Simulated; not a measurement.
# Thermal conductivity of SrO

SrO in the cubic space group Fm3̄m, with a = 5.065 Å. LDA force constants from the program, at the computed lattice constants; third-order terms from a 3 × 3 × 3 supercell, between atoms up to 4.5 Å apart, 21 × 21 × 21 phonon wavevectors.

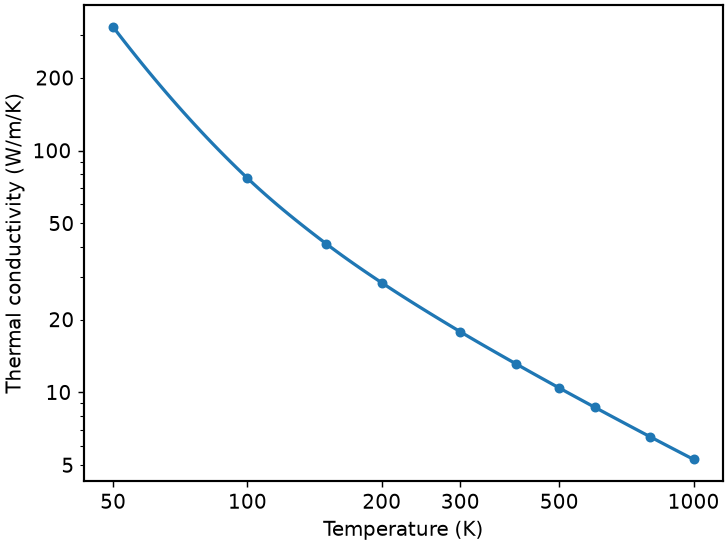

At 300 K the lattice conducts 18 W/m/K. From 300 K up the conductivity falls as T to the power −1.01, close to the 1/T that scattering between three phonons gives. Three-phonon scattering and scattering by natural isotopes are included, solved beyond the relaxation-time approximation. Four-phonon processes, which would lower the values, aren't included, nor are surfaces and defects, which limit real samples at low temperature.

The run (finite-displacement phonons and thermal conductivity, LDA, SrO, 2 atoms in the unit cell, k-mesh 6×6×6, cutoff 420 eV, q-mesh 6×6×6, third-order supercell 3×3×3, dense mesh 21×21×21) took 66 s on 1 × NVIDIA GB200 (shared by up to 2 runs) with 18 threads of Arm Neoverse V2, shared host.
